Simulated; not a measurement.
## STM study: TiPt8(110) (I4/mmm bulk, 5 atomic planes (those closer than 0.6 Å count as one), 8 Å, Pt-terminated, slab composition Pt14Ti)

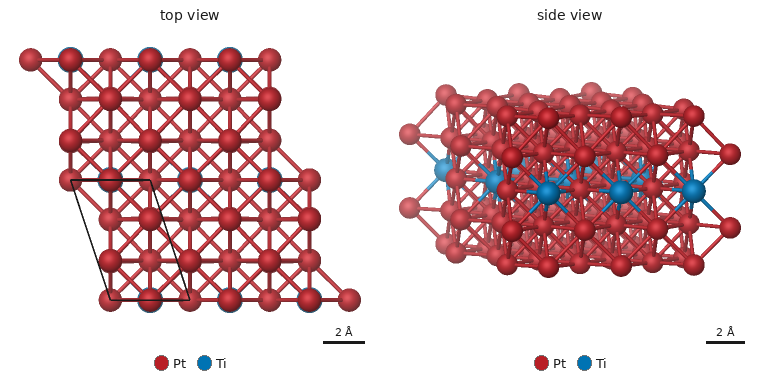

The relaxed structure from above and from the side.

These are results of DFT PBE, scalar-relativistic, plane waves, PAW, not measurements. Cutoff 420 eV, 16 × 10 k-points, Gaussian smearing 0.1 eV, dipole correction. The slab is a cut without reconstruction beyond its cell, at the source's lattice constants, with its lower half held fixed and the rest relaxed. No spin polarisation. Spin–orbit coupling is left out; with Pt it can shift levels and gaps. The run couldn't confirm all of its levels under its output density. The run warns that the functional's potential is rough in the thin density of the vacuum, where the tip is; weak contrasts and barriers may feel it.

Tersoff–Hamann simulation (s-wave tip); biases are sample biases. Bias windows are sharp sums over the levels of the k mesh.

The calculation's input:

```yaml
crystal:
  lattice:
    - [3.897, 0.0, 0.0]
    - [-1.9485, 5.87747157, 0.0]
    - [0.0, 0.0, 27.9110766673]
  atoms:
    - { symbol: Pt, position: [0.8365, 0.673, 0.3582806969] }
    - { symbol: Pt, position: [0.1635, 0.327, 0.3582806969] }
    - { symbol: Pt, position: [0.5, 0.0, 0.3597547492] }
    - { symbol: Pt, position: [0.0, 0.0, 0.4296667937] }
    - { symbol: Pt, position: [0.6635, 0.327, 0.4311408459] }
    - { symbol: Pt, position: [0.3365, 0.673, 0.4311408459] }
    - { symbol: Ti, position: [0.5, 0.0, 0.501049019] }
    - { symbol: Pt, position: [0.8402555361, 0.6806641441, 0.5006907196] }
    - { symbol: Pt, position: [0.1597444639, 0.3193358559, 0.5006907196] }
    - { symbol: Pt, position: [0.3344227865, 0.6688780791, 0.5708518749] }
    - { symbol: Pt, position: [0.6655772135, 0.3311219209, 0.5708518749] }
    - { symbol: Pt, position: [0.0, 0.0, 0.5707549856] }
    - { symbol: Pt, position: [0.5, 0.0, 0.6449248259] }
    - { symbol: Pt, position: [0.1648830029, 0.3293817659, 0.6423086146] }
    - { symbol: Pt, position: [0.8351169971, 0.6706182341, 0.6423086146] }
basis:
  ecutwfc: 420.0
  fft_grid_basis: typed
kpoints:
  mp_grid: { grid: [16, 10, 1] }
hamiltonian:
  xc: pbe
  pseudopotentials: { kind: paw }
scf:
  occupations: { method: gaussian, width: 0.1 }
output:
  forces: true
  eigenvalues: true
  band_densities:
    - { e_range: [-2.0, -1.0] }
    - { e_range: [-1.0, -0.5] }
    - { e_range: [-0.5, -0.25] }
    - { e_range: [-0.25, 0.0] }
    - { e_range: [0.0, 0.25] }
    - { e_range: [0.25, 0.5] }
    - { e_range: [0.5, 1.0] }
    - { e_range: [1.0, 1.5] }
  band_residual_tolerance: 1.0e-05
  write_potential: true
  elf: true
  write_density: true
  volumetric_format: npy
efield:
  axis: 3
  dipole_correction: true
  ramp_width: 0.04
checkpoint:
  read: start.run
  write: ck
  compress: false
  write_wavefunctions: false
  write_every: 100000
```

Launched as:

```sh
dft run input.yaml --threads 4 --pin off --max-ram 8847MiB --backend cpu --events-out ev --progress --plain --runs-dir out
```

This last single point, started from the relaxation's saved density, took 11 min on 4 threads of Arm Neoverse V1, with other jobs on the host, peak memory 5.5 GiB.

### 1. One image

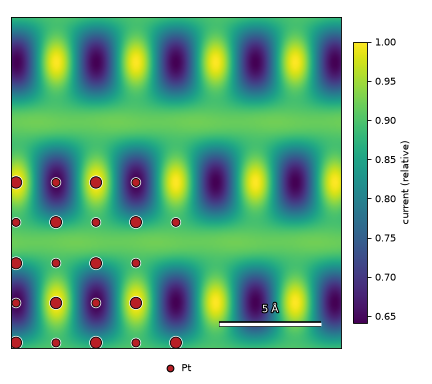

Constant-height image 5.0 Å above the topmost atom of this surface, sample bias −0.25 V. The atoms seen from above are drawn over one corner (deeper ones smaller).

**Assign the bright and dark features to the surface structure.**

The brightest spots lie over the top Pt atoms that have a Ti atom directly beneath, with weaker maxima over bridge points of the top Pt atoms; the darkest points are over some of the sites above the Pt atoms 2.1 Å below the top plane. The brightest point carries 1.6 times the current of the darkest.

### 2. Approach curves

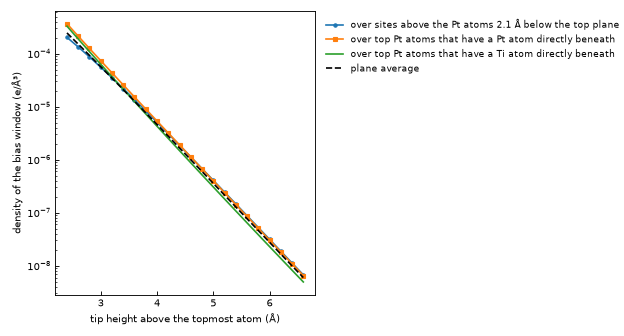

Approach curves over this surface at a sample bias of +0.25 V.

**Estimate the decay constant and the apparent barrier, and compare with the vacuum level, which the run puts 5.69 eV above zero bias.**

Near 4 Å the plane average falls as exp(−2.54 z/Å), a factor of 13 per ångström, which gives an apparent barrier of 6.1 eV (0.952 eV Å² times the slope squared). The upper edge of the window lies 5.44 eV under the vacuum level. The apparent barrier is above 5.44 eV. The value exceeds even the 5.69 eV between the vacuum level and the deepest states of the window, so their depth alone doesn't explain it. States away from the zone centre decay faster, since their momentum along the surface adds to the barrier, and that may account for the rest.

### 3. Barrier map

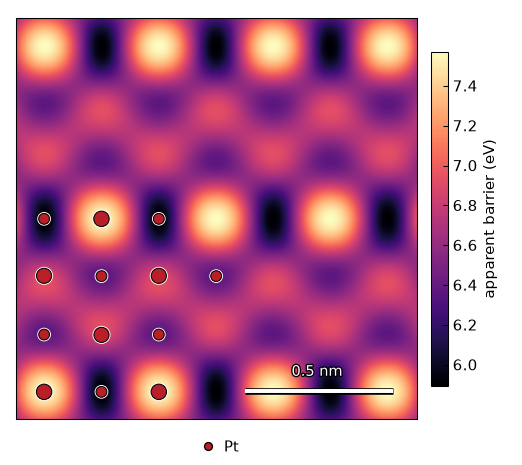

Map of the apparent barrier height, 0.952 eV Å² × (d ln I/dz)², 4.2 Å above this surface at −0.25 V; lighter colours are higher.

**Where is the apparent barrier highest and lowest, and over what range?**

It is highest, 7.6 eV, over the top Pt atoms that have a Ti atom directly beneath, and lowest, 5.9 eV, over the sites above the Pt atoms 2.1 Å below the top plane. The vacuum level lies 5.69 eV above zero bias.

### 4. Bias series

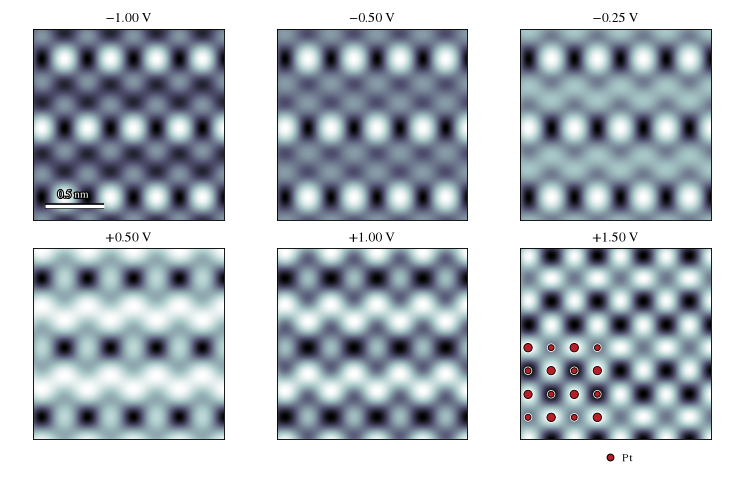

Constant-current images of this surface at 6 sample biases, each on its own colour scale; the last has the atoms seen from above drawn over one corner (deeper ones smaller).

**How do the images change with bias?**

```csv
bias,set point (e/Å³),corrugation,brightest over
−1.00 V,2.7 × 10⁻⁴,39 pm,top Pt atoms that have a Ti atom directly beneath
−0.50 V,1.2 × 10⁻⁴,48 pm,top Pt atoms that have a Ti atom directly beneath
−0.25 V,5.5 × 10⁻⁵,51 pm,top Pt atoms that have a Ti atom directly beneath
+0.50 V,9.9 × 10⁻⁵,54 pm,top Pt atoms that have a Pt atom directly beneath
+1.00 V,2.1 × 10⁻⁴,32 pm,top Pt atoms that have a Pt atom directly beneath
+1.50 V,3.8 × 10⁻⁴,21 pm,all the top Pt atoms
```

The slab has states at the Fermi level, so this model gives a current down to small biases. Its work function (top face) is 5.69 eV.
